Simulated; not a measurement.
## Al2O3 (R-3c):Ag_Al, thermodynamic levels from a 80-atom cell

Wanted: the transition levels of a substitutional impurity in Al2O3 (R-3c), from a cell of 80 host atoms with 1 Al taken out and 1 Ag put in.

Method: place-levels on PBEsol runs: charge-transition levels and formation energies with image-charge correction and potential alignment at the atomic sites; PAW set soft_1.

**What experiment says.**

For Al2O3, alpha (corundum) (high-purity reference sample), “Multi-petahertz electron interference in Cr:Al2O3 solid-state material” (2018, pmc:5906618) quotes earlier work: band gap (optical band gap of host from absorption) 8.7 eV [literature value quoted for a high-purity sample; optical absorption edge, temperature …].

Report form: the programs' logs are mostly left out.

In doubt: warnings of the run leave room for a lower electronic state (in some of the runs), so energies may not be the lowest and differences between runs may mislead.

### Step 1. Set-up

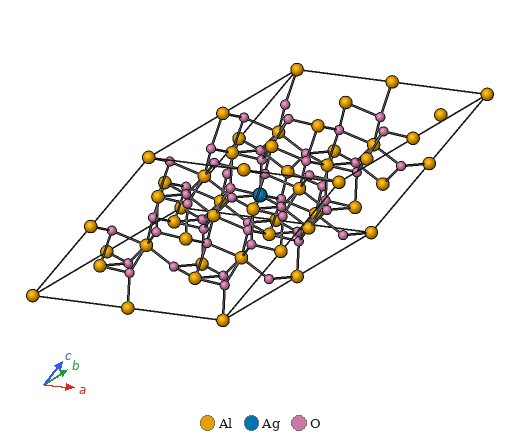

The cell as given, from a free direction (aluminium orange, silver blue, oxygen pink). Bonds to atoms that aren't drawn are left out. Some periodic images of atoms are drawn too.

The cell holds 80 atoms: 31 Al, 1 Ag and 48 O. Cell: a = 10.278 Å, b = 10.278 Å, c = 10.278 Å, α = 55.3°, β = 55.3°, γ = 55.3°. It derives from Al2O3 (space group R-3c). Nearest the centre at fractional (0.426, 0.426, 0.426): Ag2 at 0.00 Å, O49 at 1.86 Å, O20 at 1.86 Å, O26 at 1.86 Å, O47 at 1.97 Å, O25 at 1.97 Å, O18 at 1.97 Å, Al1 at 2.66 Å.

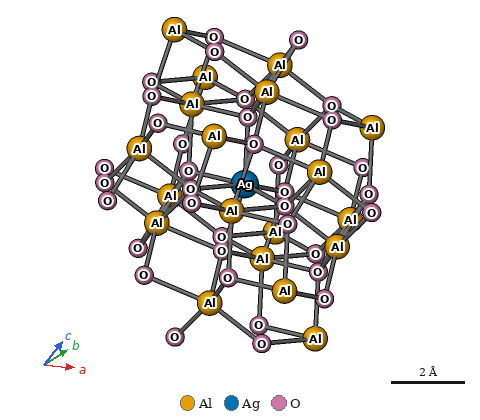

The atoms within 5 Å of the centre.

The host's dielectric constants go in as inputs: (3.29, 3.29, 3.26) for the electrons alone, (9.66, 9.66, 11.75) with the ions, from a response run on this crystal (DFPT, PBEsol) at that run's own cell.

The cell's shortest repeat is 9.5 Å.

### Step 2. Charge states

A transition level is the Fermi level at which two charge states cost the same, so each charge needs its own total energy, at its own relaxed structure.

Each atom starts 0.05 Å or so off its site in a random direction: a symmetric start keeps its symmetry, and would miss off-centre moves and Jahn–Teller distortions. Forces are taken at one point at (¼, ¼, ¼). The cell holds 2 electrons more than the neutral one, with a uniform background that keeps it neutral on the whole.

The sampling was tested on the host first: at the k-points planned (1x1x1 shifted 0.25 0.25 0.25) its energy lies 0.004 eV an atom from the dense-mesh value, under the bound of 0.02 eV set for this test; that bounds the host's error, not the defect's.

One state's input; the others differ in charge, spin, start and seed, and in occupations where the table says so.

Contents of qm2.relax/input.yaml:

```yaml
crystal:
  lattice:
    - [4.77330533, 2.75586912, 8.67524507]
    - [-4.77330533, 2.75586912, 8.67524507]
    - [0.0, -5.51173823, 8.67524507]
  atoms:
    - { symbol: Al, position: [0.3239766, 0.3239766, 0.3239766] }
    - { symbol: Ag, position: [0.4260234, 0.4260234, 0.4260234] }
[... 8 atom lines left out ...]
    - { symbol: Al, position: [0.3239766, 0.3239766, 0.8239766] }
[... 4 atom lines left out ...]
    - { symbol: O, position: [0.47208415, 0.125, 0.77791585] }
[... 1 atom line left out ...]
    - { symbol: O, position: [0.375, 0.22208415, 0.52791585] }
[... 1 atom line left out ...]
    - { symbol: O, position: [0.27791585, 0.47208415, 0.625] }
    - { symbol: Al, position: [0.3239766, 0.8239766, 0.3239766] }
[... 3 atom lines left out ...]
    - { symbol: O, position: [0.22208415, 0.52791585, 0.375] }
    - { symbol: O, position: [0.47208415, 0.625, 0.27791585] }
[... 2 atom lines left out ...]
    - { symbol: O, position: [0.125, 0.77791585, 0.47208415] }
[... 3 atom lines left out ...]
    - { symbol: Al, position: [0.0739766, 0.5739766, 0.5739766] }
[... 4 atom lines left out ...]
    - { symbol: O, position: [0.375, 0.72208415, 0.52791585] }
[... 2 atom lines left out ...]
    - { symbol: Al, position: [0.8239766, 0.3239766, 0.3239766] }
[... 5 atom lines left out ...]
    - { symbol: O, position: [0.52791585, 0.375, 0.22208415] }
[... 1 atom line left out ...]
    - { symbol: O, position: [0.625, 0.27791585, 0.47208415] }
    - { symbol: O, position: [0.77791585, 0.47208415, 0.125] }
[... 2 atom lines left out ...]
    - { symbol: Al, position: [0.5739766, 0.0739766, 0.5739766] }
[... 3 atom lines left out ...]
    - { symbol: O, position: [0.52791585, 0.375, 0.72208415] }
[... 5 atom lines left out ...]
    - { symbol: Al, position: [0.5739766, 0.5739766, 0.0739766] }
[... 1 atom line left out ...]
    - { symbol: O, position: [0.72208415, 0.52791585, 0.375] }
[... 14 atom lines left out ...]
    - { symbol: O, position: [0.77791585, 0.97208415, 0.625] }
  host:
    repeats: [2, 2, 2]
    atoms:
      - { symbol: Al, position: [0.6479532, 0.6479532, 0.6479532] }
      - { symbol: Al, position: [0.8520468, 0.8520468, 0.8520468] }
      # ... 8 more atoms of the perfect host
total_charge: -2
basis:
  ecutwfc: 420
  xc_grid: 2
hamiltonian:
  xc: pbesol
  pseudopotentials: { kind: paw, paw: { folder: soft_1 }, xc_functional: pbe }
kpoints:
  mp_grid: { grid: [1, 1, 1], shift: [0.25, 0.25, 0.25] }
scf:
  occupations: { method: fixed }
  max_iter: 100
output:
  forces: true
  charged_corrections:
    epsilon: [3.29, 3.29, 3.26]
    static_epsilon: [9.66, 9.66, 11.75]
    defect_position: [0.426023, 0.426023, 0.426023]
relax:
  f_tol: 0.02
  max_steps: 80
  random_displacement: { amplitude: 0.05, seed: 322 }
checkpoint:
  write: "../qm2.relax.run"
  compress: false
  write_wavefunctions: true
  write_every: 100000
```

Command:

```console
$ dft run input.yaml --threads 4 --pin off --max-ram 7536MiB --backend cpu --events-out ev --progress --plain --runs-dir out
```

Defect states can disperse in a cell of this size, so the energy is taken again at a 2×2×2 shifted mesh, on the relaxed structure.

The run of this state that the levels use, under PBEsol:

Contents of qm2.point/input.yaml:

```yaml
crystal:
  checkpoint: "../qm2.relax.run"
  host: checkpoint
total_charge: -2
basis:
  ecutwfc: 420
  xc_grid: 2
hamiltonian:
  xc: pbesol
  pseudopotentials: { kind: paw, paw: { folder: soft_1 }, xc_functional: pbe }
kpoints:
  mp_grid: { grid: [2, 2, 2], shift: [0.5, 0.5, 0.5] }
scf:
  occupations: { method: fermi_dirac, width: 0.01 }
  max_iter: 100
output:
  forces: true
  eigenvalues: true
  charged_corrections:
    epsilon: [3.29, 3.29, 3.26]
    static_epsilon: [9.66, 9.66, 11.75]
    defect_position: [0.426023, 0.426023, 0.426023]
  eigenstates: { localisation: true }
  populations: true
checkpoint:
  read: "../qm2.relax.run"
  write: "../qm2.point.run"
  compress: false
  write_wavefunctions: false
  write_every: 100000
```

Relaxations under PBEsol at one point at (¼, ¼, ¼); times on 4 threads of Arm Neoverse V1, shared host:

| charge | moment (μB) | occupations | outcome | steps | largest displacement against the far atoms (Å) | time |
| --- | --- | --- | --- | --- | --- | --- |
| −2 | 0 | fixed | converged | 7 | 0.54 | 82 s |
| −1 | 1 | fixed | converged | 10 | 0.33 | 3.3 min |
| 0 | 0 | fixed | converged | 7 | 0.22 | 76 s |
| 0 | 2 | fixed | converged | 5 | 0.21 | 98 s |
| +1 | 1 | fixed | converged | 9 | 0.19 | 3.3 min |
| +1 | 3 | fixed | converged | 9 | 0.22 | 3.2 min |

Single points under PBEsol at a 2×2×2 shifted mesh; times on 4 threads of Arm Neoverse V1, shared host:

| charge | moment (μB) | occupations | outcome | time |
| --- | --- | --- | --- | --- |
| −2 | 0 | fermi-dirac | converged | 66 s |
| −1 | 1 | fermi-dirac | converged | 2.6 min |
| 0 | 0 | fermi-dirac | converged | 81 s |
| 0 | 2 | fermi-dirac | converged | 2.6 min |
| +1 | 1 | fermi-dirac | converged | 2.6 min |
| +1 | 3 | fermi-dirac | converged | 2.7 min |

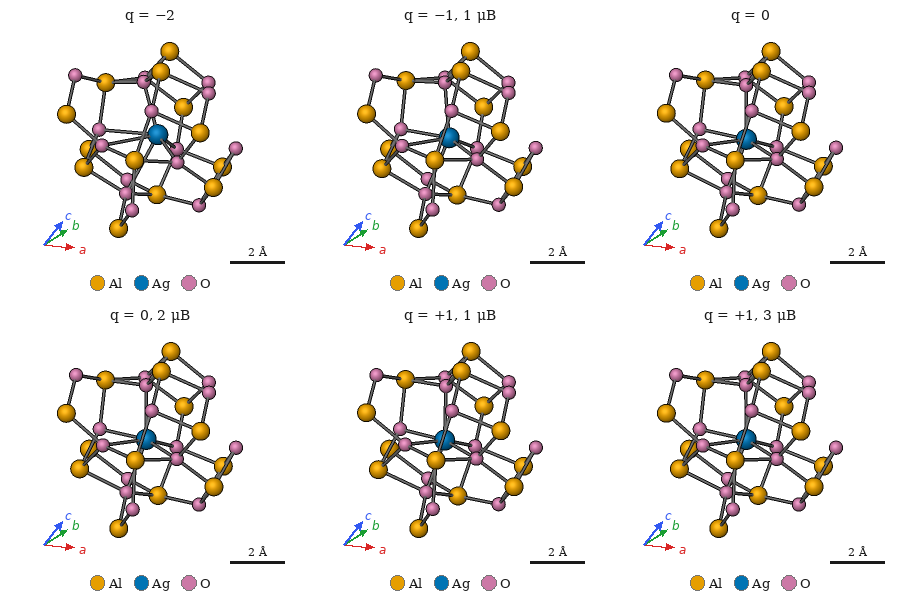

The structures near the centre after relaxation with PBEsol, by charge.

Distances (Å) from Ag2 to the nearest atoms after relaxation with PBEsol:

| charge | moment (μB) | 1. | 2. | 3. | 4. | 5. | 6. |
| --- | --- | --- | --- | --- | --- | --- | --- |
| −2 | 0 | O 2.06 | O 2.06 | O 2.06 | O 2.54 | O 2.54 | O 2.54 |
| −1 | 1 | O 2.02 | O 2.07 | O 2.10 | O 2.20 | O 2.28 | O 2.33 |
| 0 | 0 | O 2.04 | O 2.05 | O 2.05 | O 2.15 | O 2.16 | O 2.17 |
| 0 | 2 | O 2.04 | O 2.04 | O 2.04 | O 2.15 | O 2.15 | O 2.15 |
| +1 | 1 | O 1.97 | O 2.01 | O 2.03 | O 2.05 | O 2.10 | O 2.11 |
| +1 | 3 | O 2.04 | O 2.04 | O 2.06 | O 2.15 | O 2.15 | O 2.16 |

### Step 3. place-levels, PBEsol

A charged cell interacts with its images and the background, and its potential has another zero than the host's. place-levels removes the first by a point-charge model, screened by the static dielectric constant since the ions have relaxed around the charge, and the second by comparing potentials at atoms far from the defect.

The host is a run of the defect-free crystal in the same cutoffs, grids and k-points, so that basis and sampling errors cancel in part in the differences. The host is run in a cell of 10 atoms on a matching mesh. Its band edges are searched through the zone by a band path, so the gap is smaller than, or equal to, that on the mesh. Chemical potentials are energies per atom of Al (fcc) and Ag (fcc), run with the same functional and cutoff.

Contents of levels.point.yaml:

```yaml
host:
  run: host.point.run
states: [qm2.point.run, qm1_M1.point.run, q0.point.run, q0_M2.point.run, qp1_M1.point.run, qp1_M3.point.run]
geometry_from:
  qm2.point.run: qm2.relax.run
  qm1_M1.point.run: qm1_M1.relax.run
  q0.point.run: q0.relax.run
  q0_M2.point.run: q0_M2.relax.run
  qp1_M1.point.run: qp1_M1.relax.run
  qp1_M3.point.run: qp1_M3.relax.run
  host.point.run: host.relax.run
chemical_potentials:
  Al:
    energy: -524.554572
    dataset: <sha256 of the dataset>
  Ag:
    energy: -7522.305507
    dataset: "<sha256 of the dataset>"
epsilon: [3.29, 3.29, 3.26]
static_epsilon: [9.66, 9.66, 11.75]
vertical:
  - { from: qm2.point.run, to: qm2.point_neutral.run }
  - { from: qm1_M1.point.run, to: qm1_M1.point_neutral.run }
  - { from: qp1_M1.point.run, to: qp1_M1.point_neutral.run }
  - { from: qp1_M3.point.run, to: qp1_M3.point_neutral.run }
```

Command:

```console
$ dft place-levels levels.point.yaml -- --threads 4 --pin off --max-ram 7536MiB
```

Elapsed: 0.77 s, on 4 threads of Arm Neoverse V1, shared host.

Levels between the charges placed, in eV above the valence top:

|  | gap (eV) | (+1/0) | (0/−1) | (−1/−2) |
| --- | --- | --- | --- | --- |
| PBEsol | 6.04 | 0.95 | 2.22 | 2.98 |

Corrections by state:

| charge | moment (μB) | image terms and alignment (eV) | band filling (eV) | ε used | over the lowest of its charge, as the program ranks them, band filling apart (eV) |
| --- | --- | --- | --- | --- | --- |
| +1 | 1.0 | 0.498 | - | principal values (9.66, 9.66, 11.75) | 0.000 |
| 0 | 2.0 | 0.000 | - | - | 0.000 |
| −1 | 1.0 | -0.038 | - | principal values (9.66, 9.66, 11.75) | 0.000 |
| −2 | 0.0 | 0.400 | - | principal values (9.66, 9.66, 11.75) | 0.000 |
| +1 | 3.0 | 0.433 | - | principal values (9.66, 9.66, 11.75) | 1.143 |
| 0 | 0.0 | 0.000 | - | - | 0.314 |

The charged structures listed were also run neutral, and place-levels reads from each pair, by the potential or the spins, how wide the charge is by which they differ; that can be the carrier of either run.

| charge | rms radius (Å) | spread where it is widest against the cell (Å) | wide from (Å) | reading |
| --- | --- | --- | --- | --- |
| +1 | 2.4 | 1.39 | 1.36 | wide |
| −1 | 2.3 | 1.47 | 1.36 | wide |
| −2 | 2.7 | 1.58 | 1.36 | wide |

The neutral runs of these pairs need not share the spin of the lowest neutral state, and very wide values only mean spread over the cell.

From the program's caveats on the states, each cut to its opening words:

- charge +1 (1 μB): it parts from the run at its places by a charge that spreads by about 1.4 Å along one vector (1.4 Å or more is wide), by its potential at epsilon [3.29, 3.29, [...]
- charge −1 (1 μB): it parts from the run at its places by a charge that spreads by about 1.5 Å along one vector (1.4 Å or more is wide), by the spins about the atoms, where the [...]
- charge −1 (1 μB): its alignment with the host at atomic sites is doubtful: the mean over the far sites moves by -0.0628 eV from their farther parts to their nearer, more than [...]
- charge −1 (1 μB): its displacements don't fall off away from the defect: farther atoms stand 0.012 Å off the host's places
- charge −2: it parts from the run at its places by a charge that spreads by about 1.6 Å along one vector (1.4 Å or more is wide), by its potential at epsilon [3.29, 3.29, [...]
- charge −2: its alignment with the host at atomic sites is doubtful: the mean over the far sites moves by -0.0828 eV from their farther parts to their nearer, more than [...]
- charge −2: its displacements don't fall off away from the defect: farther atoms stand 0.016 Å off the host's places
- charge +1 (3 μB): it parts from the run at its places by a charge that spreads by about 3.2 Å along one vector (1.4 Å or more is wide), by its potential at epsilon [3.29, 3.29, [...]
- charge +1 (3 μB): its moments are held at its close (magnetization.spin_locking), by a field of 0.594 eV a Bohr magneton, and its energy and levels are of the state that this [...]

The host's formation energy from the elements is -3.093 eV per atom; it sets how far the chemical potentials can move.

Limit set by the element alone; other compounds of these elements are not counted. Chemical potentials from the elements' reference states: Al 0.00 eV, O -5.15 eV, Ag 0.00 eV. Formation energies (Al-rich), with the Fermi level at the valence top and at the conduction bottom (gap 6.04 eV):

| charge | at valence top (eV) | at conduction bottom (eV) | correction included (eV) |
| --- | --- | --- | --- |
| +1 | 8.62 | 14.65 | 0.50 |
| 0 | 9.57 | 9.57 | 0.00 |
| −1 | 11.79 | 5.75 | -0.04 |
| −2 | 14.77 | 2.69 | 0.40 |

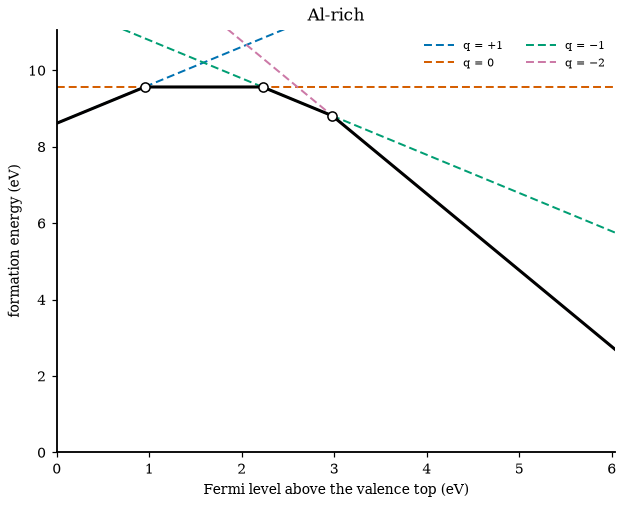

Formation energy against Fermi level; the thick line follows the lowest charge state and circles mark the transition levels.

Limit set by the element alone; other compounds of these elements are not counted. Chemical potentials from the elements' reference states: O 0.00 eV, Al -7.73 eV, Ag 0.00 eV. Formation energies (O-rich), with the Fermi level at the valence top and at the conduction bottom (gap 6.04 eV):

| charge | at valence top (eV) | at conduction bottom (eV) | correction included (eV) |
| --- | --- | --- | --- |
| +1 | 0.88 | 6.92 | 0.50 |
| 0 | 1.83 | 1.83 | 0.00 |
| −1 | 4.06 | -1.98 | -0.04 |
| −2 | 7.04 | -5.04 | 0.40 |

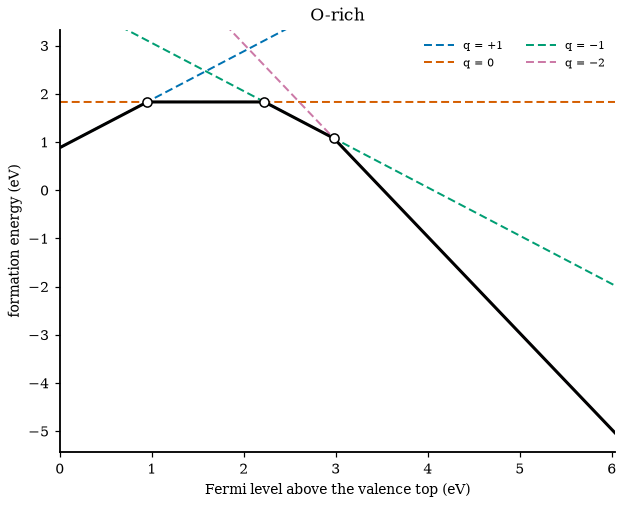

Formation energy against Fermi level; the thick line follows the lowest charge state and circles mark the transition levels.

### Step 4. Effect of the sampling

The relaxations' own energies give the levels at their sampling, for comparison.

Contents of levels.relax_mesh.yaml:

```yaml
host:
  run: host.relax.run
states: [qm2.relax.run, qm1_M1.relax.run, q0.relax.run, q0_M2.relax.run, qp1_M1.relax.run, qp1_M3.relax.run]
chemical_potentials:
  Al:
    energy: -524.554572
    dataset: <sha256 of the dataset>
  Ag:
    energy: -7522.305507
    dataset: "<sha256 of the dataset>"
```

Command:

```console
$ dft place-levels levels.relax_mesh.yaml -- --threads 4 --pin off --max-ram 7536MiB
```

The job ended after 0.23 s (4 threads).

Levels between neighbouring charges, in eV above the valence top:

|  | gap (eV) | (+1/0) | (0/−1) | (−1/−2) |
| --- | --- | --- | --- | --- |
| one point at (¼, ¼, ¼) | 6.04 | 0.96 | 2.24 | 2.98 |
| a 2×2×2 shifted mesh | 6.04 | 0.95 | 2.22 | 2.98 |

Going from one point at (¼, ¼, ¼) to a 2×2×2 shifted mesh moves the levels that carry no band-filling term by up to 0.01 eV and formation energies against the elements by up to 0.04 eV.

### Step 5. Results

```yaml
gap_of_the_host: 6.04 eV (PBEsol)
level_plus_1_over_0: 0.95 eV above the valence top
level_0_minus_1: 2.22 eV above the valence top
level_minus_1_minus_2: 2.98 eV above the valence top
lowest_of_the_charges_placed_just_above_the_valence_top_0p02_ev: +1
lowest_of_the_charges_placed_just_below_the_conduction_bottom_0p02_ev: −2
lowest_formation_energy_at_mid_gap_of_the_charges_run_al_rich: 8.73 eV
lowest_formation_energy_at_mid_gap_of_the_charges_run_o_rich: 1.00 eV
```

In words: Of the charges placed (−2, −1, 0 and +1), the lowest changes at 0.95 eV (+1/0), 2.22 eV (0/−1) and 2.98 eV (−1/−2) above the valence top, in a gap of 6.04 eV. Charges above +1 and below −2 were not placed, so these runs say nothing of levels that involve them. States placed: +1 at 1 μB and 3 μB; 0 at 2 μB and 0 μB; −1 at 1 μB; −2 at 0 μB. Other spin states or structures, where not listed, weren't placed. Ag is taken at its element; compounds, which aren't counted here, bound the chemical potentials and would shift these formation energies. Going from one point at (¼, ¼, ¼) to a 2×2×2 shifted mesh moves the levels that carry no band-filling term by up to 0.01 eV and formation energies against the elements by up to 0.04 eV. The program doubts the alignment of potentials for at least one state, a sign that the cell is small. What this leaves open: PBEsol makes the gap too small and tends to spread out bound carriers; where a gas molecule sets a chemical potential or the host's formation energy, its binding is uncorrected; spin–orbit coupling, which can matter with heavy atoms, is left out; force components of up to 0.12 eV/Å remain in a run at the final settings.

Computed beside measured:

```
                                                                                                 quantity  measured           PBEsol
band gap (least gap of the host; the measured gap is an optical one, which needn't be the least gap) (eV)       8.7  6.04 (-2.66 eV)
```

Measured values from pmc:5906618 (2018).

Verdict: The band gap is off by -2.66 eV. Local and semilocal functionals usually give gaps below the measured ones. An optical gap can lie under the band gap by the exciton's binding. Zero-point and thermal motion shift the measured gap.

[Logs are printed without paths, hosts, clocks, repeated set-up lines and the standing remarks that a program may print on its own settings, such as how far it seeks lower states.]

[Hosts, paths, dates, database ids (printed as entryN), source tags and the programs' standing remarks are cut or masked in the printed files.]

[Where a table of states has a column of steps, it counts the stored structures, which are thinned; the runs took as many ionic steps or more.]

[A defect's name tells the site on which it was built; relaxed atoms can leave that site.]

[For some hosts the program warned that the k-mesh of the response run may be too coarse for force constants and the static dielectric constant; such warnings are not shown here.]
